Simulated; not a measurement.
## V_O (site 1) in La2O3 (P-3m1), charge +2

How does the lattice of La2O3 (P-3m1) respond to V_O (site 1) at charge +2, and which states lie at the filling edge? The model is a cell of 30 host atoms with 1 O taken out.

Method: plane-wave PAW DFT, PBEsol; relaxation and single points of a defect supercell at fixed charge in a uniform background.

## Step 1: Set-up

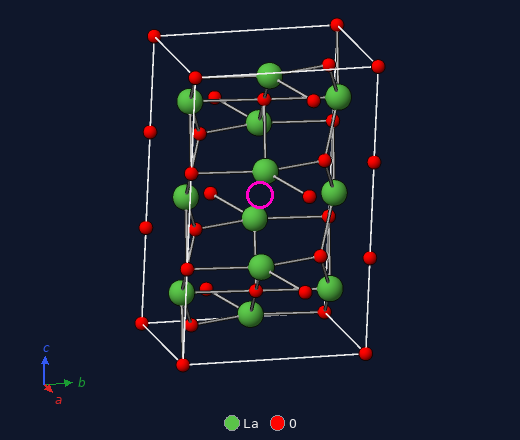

The starting structure, seen slightly off an axis (lanthanum green, oxygen red). A ring marks the centre wherever it is empty. Bonds to atoms that aren't drawn are left out. Some periodic images of atoms are drawn too.

The cell holds 29 atoms: 12 La and 17 O. Its edges and angles: a = 7.194 Å, b = 7.194 Å, c = 11.719 Å, α = 74.2°, β = 74.2°, γ = 56.1°. It derives from La2O3 (space group P-3m1). Nearest the centre at fractional (0.500, 0.500, 0.500): La20 at 2.70 Å, La4 at 2.70 Å, La14 at 2.70 Å, La11 at 2.70 Å, La12 at 2.70 Å, La13 at 2.70 Å, O26 at 3.11 Å, O6 at 3.11 Å. The cell carries charge +2.

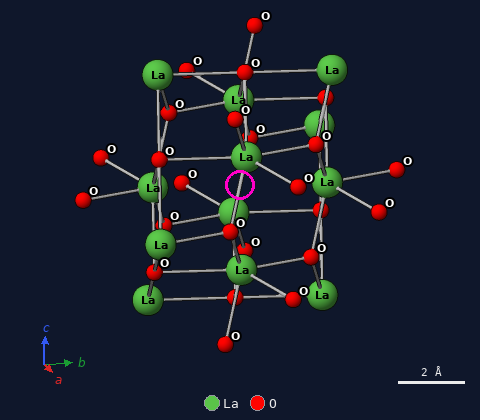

The atoms within 5 Å of the centre. A ring marks the centre wherever it is empty.

Coordinates:

```xyz
29
Lattice="-1.9531 3.3829 6.0410 3.9062 0.0000 6.0410 5.8593 10.1486 0.0000" Properties=species:S:1:pos:R:3 pbc="T T T"
La    1.9531    1.1276    4.5587
La    0.0000    4.5105    4.5587
La    3.9062    2.2552    7.5234
La    1.9531    5.6381    7.5234
O     1.9531    1.1276    2.1385
O     3.9062    4.5105    8.1795
O     0.0000    2.2552    3.9025
O     1.9531    5.6381    9.9435
O     0.0000    0.0000    0.0000
O     1.9531    3.3829    6.0410
La    3.9062    4.5105    4.5587
La    1.9531    7.8934    4.5587
La    5.8593    5.6381    7.5234
La    3.9062    9.0210    7.5234
O     3.9062    4.5105    2.1385
O     5.8593    7.8934    8.1795
O     1.9531    5.6381    3.9025
O     3.9062    9.0210    9.9435
O     1.9531    3.3829    0.0000
La    5.8593    7.8934    4.5587
La    3.9062   11.2762    4.5587
La    7.8124    9.0210    7.5234
La    5.8593   12.4039    7.5234
O     5.8593    7.8934    2.1385
O     7.8124   11.2762    8.1795
O     3.9062    9.0210    3.9025
O     5.8593   12.4039    9.9435
O     3.9062    6.7657    0.0000
O     5.8593   10.1486    6.0410
```

Screening for the image-charge correction: ε∞ = (4.91, 4.91, 4.84), ε0 = (26.30, 26.30, 27.07), from a response run on this crystal (DFPT, PBEsol) at that run's own cell.

The cell's shortest repeat is 6.8 Å.

## Step 2: Relaxation, PBEsol

Random displacements of about 0.05 Å break the site symmetry at the start, so that the relaxation can reach a distorted minimum if there is one. Forces are taken at one point at (¼, ¼, ¼). The cell holds 2 electrons fewer than the neutral one, with a uniform background that keeps it neutral on the whole.

Contents of qp2.relax/input.yaml:

```yaml
crystal:
  lattice:
    - [-1.95310231, 3.3828725, 6.04102222]
    - [3.90620468, -3.0e-08, 6.04102222]
    - [1.95310236, 3.38287247, 0.0]
  atoms:
    - { symbol: La, position: [0.21064336, 0.54397669, 0.12268997] }
    - { symbol: La, position: [0.71064336, 0.04397669, 0.62268997] }
    - { symbol: La, position: [0.28935664, 0.95602331, 0.37731003] }
    - { symbol: La, position: [0.78935664, 0.45602331, 0.87731003] }
    - { symbol: O, position: [0.01033166, 0.343665, 0.32300167] }
    - { symbol: O, position: [0.51033166, 0.843665, 0.82300167] }
    - { symbol: O, position: [0.48966834, 0.156335, 0.17699833] }
    - { symbol: O, position: [0.98966834, 0.656335, 0.67699833] }
    - { symbol: O, position: [0.0, 0.0, 0.0] }
    - { symbol: O, position: [0.5, 0.5, 0.5] }
  supercell: [1, 1, 3]
  defects: [{ vacancy: 19 }]
total_charge: 2
basis:
  ecutwfc: 420
  xc_grid: 2
hamiltonian:
  xc: pbesol
  pseudopotentials: { kind: paw, paw: { folder: soft_1 }, xc_functional: pbe }
kpoints:
  mp_grid: { grid: [1, 1, 1], shift: [0.25, 0.25, 0.25] }
scf:
  occupations: { method: fixed }
  max_iter: 80
output:
  forces: true
  charged_corrections: { epsilon: [4.91, 4.91, 4.84], static_epsilon: [26.3, 26.3, 27.07] }
relax:
  f_tol: 0.02
  max_steps: 80
  random_displacement: { amplitude: 0.05, seed: 739 }
checkpoint:
  write: "../qp2.relax.run"
  compress: false
  write_wavefunctions: true
  write_every: 100000
```

The run is started by

```console
> dft run input.yaml --threads 4 --pin off --max-ram 7536MiB --backend cpu --events-out ev --progress --plain --runs-dir out
```

Numbers of over 12 decimals in the logs are rounded to 6 here.

Log:

```text
[... repeated set-up lines and file paths are left out, and long positions are rounded to six places ...]
Engine: dft, aarch64-unknown-linux-gnu
Pseudopotentials: kind: paw
Pseudopotential: La, paw, valence charge 11, recommended cutoff 420 eV (normal), soft_1/La.paw
Pseudopotential: O, paw, valence charge 6, recommended cutoff 420 eV (normal), soft_1/O.paw
Functional definition: PBEsol
  exchange = pbesol_x
  correlation = pbesol_c
Crystal: 29 atoms, lattice volume = 478.963 Å³
Basis set: ecut = 420 eV, 9291 PW (Γ), exchange–correlation on 100×100×160 points (8 copies of the dense FFT grid, shifted against one another)
Bands: 145, of which v1, the nominal top of the filled ones, is band 116 counted from 1 (115 counted from 0)
Symmetry: 1 space group operations
k-points: 1
Non-local potential: La, projectors of the file, l = 0: 3, l = 1: 2, l = 2: 2, l = 3: 3
Non-local potential: O, projectors of the file, l = 0: 2, l = 1: 2, l = 2: 1
PAW form: soft (Blöchl's): semilocal exchange-correlation on the pseudo side does not see the compensation charge
PAW frozen core: La, regenerated for the run's functional, and the local potential with it (the file was generated under x = pbe(κ = 0.804, μ = 0.219515), c = pbe(β = 0.066725))
PAW frozen core: O, regenerated for the run's functional, and the local potential with it (the file was generated under x = pbe(κ = 0.804, μ = 0.219515), c = pbe(β = 0.066725))
PAW one-centre angular grid: La, 590 points (default); XC on 64 Gauss nodes
PAW one-centre angular grid: O, 110 points (default); XC on 64 Gauss nodes
Initial density: superposition of atomic densities (chi_scale 0.1, normalization cell, long waves kept (reshape's long-wave potential 0.52 eV rms))
Initial wavefunctions: pseudopotential atomic-orbital guess
Functional: x = pbesol(κ = 0.804, μ = 0.123457), c = pbesol(β = 0.046)
SCF iter   1: F=—  HF=-83552.785063 eV  |F-HF|=—  |Δ(HF+E_count)|=         —  Δρ=6.27e-2  dr2=2.01e1  ethr=3.10e-3  ⟨swp⟩=4.0  Hψ=574  notcnv=0  defer=18
preconditioner: auto → Resta (q_TF=auto, 2.418 Å⁻¹)  ε∞=5.8  [insulator: Δε(μ)=0.969 eV  Ē_g=11.173 eV  n_scr=116 (ndim 8)  ℏωp=24.5 eV  f_vac=0.000  ε∞_Penn≈5.8]
SCF iter   2: F=—  HF=-83549.784491 eV  |F-HF|=—  |Δ(HF+E_count)|=    3.00e0  Δρ=3.24e-2  dr2=7.02e0  ethr=3.10e-3  ⟨swp⟩=5.0  Hψ=275  notcnv=0  defer=26
SCF iter   3: F=—  HF=-83548.938287 eV  |F-HF|=—  |Δ(HF+E_count)|=   8.46e-1  Δρ=1.76e-2  dr2=1.99e0  ethr=3.02e-3  ⟨swp⟩=3.0  Hψ=249  notcnv=0  defer=27
SCF iter   4: F=—  HF=-83548.766343 eV  |F-HF|=—  |Δ(HF+E_count)|=   1.72e-1  Δρ=8.31e-3  dr2=5.52e-1  ethr=8.56e-4  ⟨swp⟩=4.0  Hψ=126  notcnv=0  defer=27
SCF iter   5: F=—  HF=-83548.720661 eV  |F-HF|=—  |Δ(HF+E_count)|=   4.57e-2  Δρ=3.64e-3  dr2=9.24e-2  ethr=2.38e-4  ⟨swp⟩=5.0  Hψ=245  notcnv=0  defer=27
SCF iter   6: F=—  HF=-83548.717186 eV  |F-HF|=—  |Δ(HF+E_count)|=   3.48e-3  Δρ=1.23e-3  dr2=1.03e-2  ethr=3.98e-5  ⟨swp⟩=3.0  Hψ=174  notcnv=0  defer=27
SCF iter   7: F=—  HF=-83548.723785 eV  |F-HF|=—  |Δ(HF+E_count)|=   6.60e-3  Δρ=4.88e-4  dr2=1.24e-3  ethr=4.46e-6  ⟨swp⟩=4.0  Hψ=260  notcnv=0  defer=27
SCF iter   8: F=—  HF=-83548.723439 eV  |F-HF|=—  |Δ(HF+E_count)|=   3.46e-4  Δρ=3.16e-4  dr2=5.03e-4  ethr=5.33e-7  ⟨swp⟩=2.0  Hψ=226  notcnv=0  defer=27
SCF iter   9: F=—  HF=-83548.723401 eV  |F-HF|=—  |Δ(HF+E_count)|=   3.75e-5  Δρ=6.65e-5  dr2=2.68e-5  ethr=2.17e-7  ⟨swp⟩=3.0  Hψ=230  notcnv=0  defer=27
SCF iter  10: F=-83548.723418 eV  HF=-83548.723418 eV  |F-HF|=4.17e-7  |Δ(HF+E_count)|=   1.70e-5  Δρ=2.20e-5  dr2=2.24e-6  ethr=4.31e-9  ⟨swp⟩=5.0  Hψ=514  notcnv=0
SCF 1 converged in 10 iterations: F = -83548.723418 eV  dr2 = 2.24e-6
  greatest PAW one-centre occupation: 0.971 electrons in one spin orbital (limit 2), on the La atom at site 22 (counted from 0), in its partial waves of l = 0
relax step   1: F+E_penalty+E_count = -83548.72341776 eV  Δ(F+E_penalty+E_count) = +0.000e0 eV  max|allowed force component| = 2.598e0 eV/Å  Δτ_max = 0.0000 Å  (10 SCF iters, dr2 threshold 1.00e-5 eV, accepted)
[... the SCF cycles and remarks between the steps are left out from here to the last step ...]
relax step   2: F+E_penalty+E_count = -83550.33233511 eV  Δ(F+E_penalty+E_count) = -1.609e0 eV  max|allowed force component| = 9.366e-1 eV/Å  Δτ_max = 0.1948 Å  (8 SCF iters, dr2 threshold 1.00e-4 eV, accepted)
relax step   3: F+E_penalty+E_count = -83550.79245382 eV  Δ(F+E_penalty+E_count) = -4.601e-1 eV  max|allowed force component| = 3.165e-1 eV/Å  Δτ_max = 0.1631 Å  (7 SCF iters, dr2 threshold 5.48e-5 eV, accepted)
relax step   4: F+E_penalty+E_count = -83550.85135611 eV  Δ(F+E_penalty+E_count) = -5.890e-2 eV  max|allowed force component| = 5.966e-2 eV/Å  Δτ_max = 0.0905 Å  (7 SCF iters, dr2 threshold 1.14e-5 eV, accepted)
SCF iter   1: F=—  HF=-83550.855277 eV  |F-HF|=—  |Δ(HF+E_count)|=         —  Δρ=8.78e-4  dr2=3.06e-3  ethr=1.22e-5  ⟨swp⟩=6.0  Hψ=309  notcnv=0  defer=27
SCF iter   2: F=—  HF=-83550.854682 eV  |F-HF|=—  |Δ(HF+E_count)|=   5.95e-4  Δρ=4.41e-4  dr2=7.22e-4  ethr=1.32e-6  ⟨swp⟩=2.0  Hψ=208  notcnv=0  defer=27
SCF iter   3: F=—  HF=-83550.854553 eV  |F-HF|=—  |Δ(HF+E_count)|=   1.30e-4  Δρ=2.50e-4  dr2=2.71e-4  ethr=3.11e-7  ⟨swp⟩=2.0  Hψ=227  notcnv=0  defer=27
SCF iter   4: F=—  HF=-83550.854496 eV  |F-HF|=—  |Δ(HF+E_count)|=   5.63e-5  Δρ=4.34e-5  dr2=9.24e-6  ethr=1.17e-7  ⟨swp⟩=2.0  Hψ=174  notcnv=0  defer=27
SCF iter   5: F=—  HF=-83550.854045 eV  |F-HF|=—  |Δ(HF+E_count)|=   4.51e-4  Δρ=2.74e-5  dr2=3.18e-6  ethr=3.98e-9  ⟨swp⟩=2.0  Hψ=227  notcnv=0  defer=23
SCF iter   6: F=—  HF=-83550.854045 eV  |F-HF|=—  |Δ(HF+E_count)|=   4.29e-7  Δρ=7.28e-6  dr2=2.09e-7  ethr=1.37e-9  ⟨swp⟩=2.0  Hψ=212  notcnv=0  defer=23
SCF iter   7: F=-83550.854045 eV  HF=-83550.854045 eV  |F-HF|=9.14e-9  |Δ(HF+E_count)|=   1.02e-7  Δρ=2.22e-6  dr2=2.27e-8  ethr=4.31e-11  ⟨swp⟩=4.0  Hψ=485  notcnv=0
SCF 5 converged in 7 iterations: F = -83550.854045 eV  dr2 = 2.27e-8
relax step   5: F+E_penalty+E_count = -83550.85404516 eV  Δ(F+E_penalty+E_count) = -2.689e-3 eV  max|allowed force component| = 1.671e-2 eV/Å  Δτ_max = 0.0136 Å  (7 SCF iters, accepted)
NSCF: frozen V_eff on 1 k-points
the band table was solved once a step of the walk had ended and its energy, with any forces and stress, was formed, with the checks that follow a solve (946 applications of the Hamiltonian). They found nothing against the state; [...]
SCF converged after 7 iterations
Free energy (F): -83550.854045 eV
Harris-Foulkes:  -83550.854045 eV  (|F-HF|=9.14e-9)
Internal energy: -83550.854045 eV  (E = F + TS)
E sigma→0 (E₀):  -83550.854045 eV
Fermi energy:    9.681651 eV
--- Per-component energies (eV) ---
  E_band       = -65.561094
  E_kinetic    = 5096.546925
  E_local      = -9102.012822  (includes V_loc(G=0)·N_el)
  E_nonlocal   = 1953.100290
  E_hartree    = 3447.692982
  E_xc         = -2910.558046
  E_vxc        = -3286.798477  (∫ρ·V_xc dr)
  E_paw        = -66609.132172  (= ΣΔE_a)
  E_vpaw       = -1621.799931  (= ΣTr[D̂ρ^β])
  E_aug_tail   = 0.012855  (compensation charges beyond the density's cutoff)
  E_ewald      = -15429.132385
  E_core_change = 2.628329  (= ΣΔE_core)
  E_smearing   = -0.000000  (= −TS)
  E_closure    = 0.000000  (closes the sum)
  E_deformation_potential = 41.659637  (in the stress; not in F)
  Σ components = -83550.854045   (vs F -83550.854045, Δ=0.00e0)
--- Forces (eV/Å), atoms counted from 1 ---
  atom   1  La     0.00033664     0.00758547    -0.00047535
  atom   2  La    -0.00183469    -0.00506877     0.01408527
  atom   3  La    -0.00071350    -0.00704631     0.00116827
  atom   4  La    -0.00625361    -0.00378591     0.00046840
  atom   5  O      0.01103431     0.00494853     0.01671371
  atom   6  O     -0.00276276     0.00120063     0.00274963
  atom   7  O     -0.00326332    -0.00899423     0.00011784
  atom   8  O     -0.01629061    -0.00780456    -0.00079088
  atom   9  O     -0.00235568    -0.00445730     0.00044193
  atom  10  O      0.00526157    -0.00091606    -0.00073962
  atom  11  La    -0.00250907    -0.01110828     0.00253802
  atom  12  La    -0.00363484    -0.00647066     0.00392680
  atom  13  La    -0.00322703     0.00047402    -0.00436856
  atom  14  La     0.00226183     0.01121020    -0.00038019
  atom  15  O      0.00531164    -0.00198299    -0.00030033
  atom  16  O     -0.00162695    -0.00463496    -0.00545095
  atom  17  O      0.00156588     0.00579225     0.00423083
  atom  18  O      0.00074954     0.00569208    -0.00039664
  atom  19  O      0.00099096     0.00375877    -0.00263669
  atom  20  La     0.00732665     0.00201835    -0.00052148
  atom  21  La     0.00598259     0.01341417     0.00079683
  atom  22  La     0.00229964     0.00936062    -0.01226703
  atom  23  La     0.00148081    -0.00397384    -0.00464561
  atom  24  O      0.01339016     0.00948720     0.00083401
  atom  25  O     -0.00071672     0.00268695     0.00083345
  atom  26  O      0.00566140    -0.00086370    -0.00428660
  atom  27  O     -0.01173355    -0.00868164    -0.01662591
  atom  28  O     -0.00195731     0.00031274     0.00241424
  atom  29  O     -0.00472713    -0.00215661     0.00257083
  max |Σ_I F_I| component: 4.69e-5 eV/Å
--- Charged-cell corrections in eV (Makov–Payne, q = +2.000 e, ε = [26.300, 26.300, 27.070]) ---
  F (periodic)     = -83550.854045  (uncorrected; the corrections below are reported, never added to it)
  E_corr1          = +0.352925  (monopole, q²α_M/2ε̄L, of the cell on which ε is isotropic)
  F Makov-Payne    = -83550.501120  (F + E_corr1; no measured alignment; for a localised charge, not one spread in a band: unchecked)
  no potential alignment in this run, which stands beside a crystal: run the host's input off dft write-host-input, and read the two finished runs by dft place-levels (neither reads a slab, a wire or a sheet, whose cell leaves a vacuum)
--- Band table (eV) ---
  k-point 0: bands = ["-19.9504", "-19.8300", "-19.7733", "-19.7637", [... 137 left out ...] "14.9315", "14.9972", "15.0063", "15.0310"]
--- Relaxed structure (5 steps of the walk, 5 accepted, 0 SCFs on fresh bases) ---
  F+E_penalty+E_count = -83550.85404516 eV   max|allowed force component| = 1.671e-2 eV/Å
  atoms:
    - { symbol: La, position: [0.210284, 0.547877, 0.040249] }
    - { symbol: La, position: [0.695131, 0.051253, 0.210784] }
    - { symbol: La, position: [0.285748, 0.957861, 0.122507] }
    - { symbol: La, position: [0.780520, 0.460432, 0.278837] }
    - { symbol: O, position: [0.010485, 0.343889, 0.107184] }
    - { symbol: O, position: [0.490949, 0.842403, 0.289276] }
    - { symbol: O, position: [0.485702, 0.155070, 0.061371] }
    - { symbol: O, position: [0.967347, 0.664382, 0.219634] }
    - { symbol: O, position: [-0.000191, 0.000498, 0.000234] }
    - { symbol: O, position: [0.488016, 0.506062, 0.167652] }
    - { symbol: La, position: [0.181068, 0.565005, 0.361048] }
    - { symbol: La, position: [0.733602, 0.007369, 0.538413] }
    - { symbol: La, position: [0.266335, 0.993467, 0.461716] }
    - { symbol: La, position: [0.818822, 0.435806, 0.638993] }
    - { symbol: O, position: [-0.028858, 0.367435, 0.439219] }
    - { symbol: O, position: [0.530559, 0.814757, 0.596823] }
    - { symbol: O, position: [0.469299, 0.186078, 0.403358] }
    - { symbol: O, position: [1.028831, 0.633311, 0.560809] }
    - { symbol: O, position: [-0.019590, -0.002355, 0.334015] }
    - { symbol: La, position: [0.219368, 0.540297, 0.721255] }
    - { symbol: La, position: [0.713934, 0.042974, 0.877590] }
    - { symbol: La, position: [0.304689, 0.949535, 0.789274] }
    - { symbol: La, position: [0.789644, 0.452939, 0.959852] }
    - { symbol: O, position: [0.032474, 0.336438, 0.780456] }
    - { symbol: O, position: [0.514040, 0.845716, 0.938766] }
    - { symbol: O, position: [0.508857, 0.158288, 0.710867] }
    - { symbol: O, position: [0.989423, 0.657014, 0.892894] }
    - { symbol: O, position: [0.019250, 0.003345, 0.666015] }
    - { symbol: O, position: [0.511890, 0.494548, 0.832460] }
```

The job ended after 27 s (4 threads of Arm Neoverse V1, shared host; peak memory 0.76 GiB; 78 s of CPU time).

The steps of the relaxation:

```
step  energy less that of the first step (eV)  largest force component (eV/Å)
   1                                   0.0000                          2.5979
   2                                  -1.6089                          0.9366
   3                                  -2.0690                          0.3165
   4                                  -2.1279                          0.0597
   5                                  -2.1306                          0.0167
```

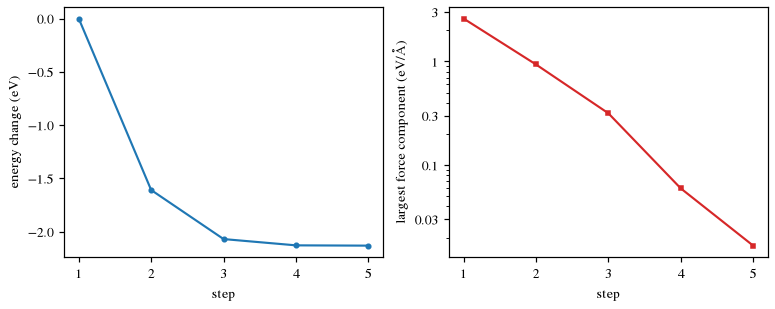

Energy and largest force along the relaxation.

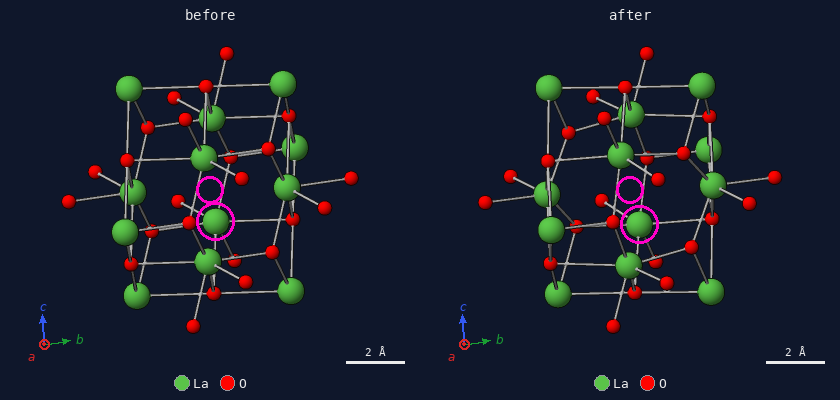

Before and after: the atoms that start within 5 Å of the centre. La11, which moves most, is ringed if it is among them. A ring with no atom in it marks the empty centre.

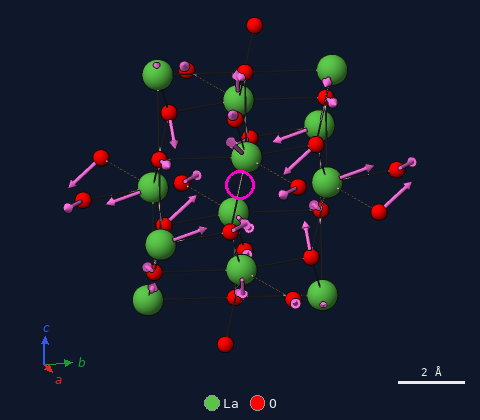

Displacements in the relaxation from the typed sites near the centre, exaggerated, the mean shift taken out; the longest in the cell stands for 0.25 Å. A ring marks the centre wherever it is empty.

The atoms that moved most (Å, from the sites as typed, ahead of the random displacement, the mean shift of all atoms taken out):

| atom | dx | dy | dz | length |
| --- | --- | --- | --- | --- |
| La11 | 0.061 | -0.234 | -0.054 | 0.248 |
| La14 | -0.061 | 0.234 | 0.054 | 0.247 |
| O18 | -0.158 | 0.151 | 0.096 | 0.238 |
| O15 | 0.157 | -0.151 | -0.095 | 0.238 |
| O17 | 0.219 | 0.043 | 0.055 | 0.229 |
| O16 | -0.218 | -0.042 | -0.054 | 0.229 |
| La13 | 0.204 | -0.052 | 0.085 | 0.227 |
| La12 | -0.204 | 0.052 | -0.084 | 0.227 |

Final coordinates:

```xyz
29
Lattice="-1.9531 3.3829 6.0410 3.9062 0.0000 6.0410 5.8593 10.1486 0.0000" Properties=species:S:1:pos:R:3 pbc="T T T"
La    1.9652    1.1198    4.5801
La    0.0776    4.4907    4.5089
La    3.9013    2.2099    7.5127
La    1.9079    5.4702    7.4966
O     1.9508    1.1232    2.1408
O     4.0267    4.5966    8.0548
O     0.0167    2.2659    3.8709
O     1.9928    5.5014    9.8573
O     0.0037    0.0017    0.0019
O     2.0060    3.3523    6.0053
La    3.9689    4.2767    4.5070
La    1.7507    7.9458    4.4762
La    6.0658    5.5868    7.6105
La    3.8472    9.2549    7.5792
O     4.0652    4.3598    2.0454
O     5.6433    7.8517    8.1271
O     2.1737    5.6811    3.9591
O     3.7504    9.1718   10.0410
O     1.9862    3.3235   -0.1326
La    5.9081    8.0618    4.5892
La    3.9156   11.3215    4.5725
La    7.7386    9.0408    7.5768
La    5.8511   12.4124    7.5065
O     5.8237    8.0304    2.2286
O     7.8001   11.2661    8.2143
O     3.7896    8.9357    4.0302
O     5.8657   12.4087    9.9462
O     3.8779    6.8243    0.1365
O     5.8097   10.1800    6.0799
```

The largest force component ends at 0.0167 eV/Å, within the tolerance of 0.02 eV/Å. The energy fell by 2.13 eV, counted from the randomly displaced start.

The atoms nearest to the centre after the run:

```csv
atom,distance (Å)
La4,2.791
La20,2.792
O18,2.890
O15,2.891
La12,2.913
O17,2.918
La13,2.918
O16,2.924
La11,2.924
La14,2.927
O26,2.961
O6,2.962
```

(Continued in part 2 of 2.)

[Logs are printed without paths, hosts, clocks, repeated set-up lines and the standing remarks that a program may print on its own settings, such as how far it seeks lower states.]

[Hosts, paths, dates, database ids (printed as entryN), source tags and the programs' standing remarks are cut or masked in the printed files.]

[A defect's name tells the site on which it was built; relaxed atoms can leave that site.]

[For some hosts the program warned that the k-mesh of the response run may be too coarse for force constants and the static dielectric constant; such warnings are not shown here.]
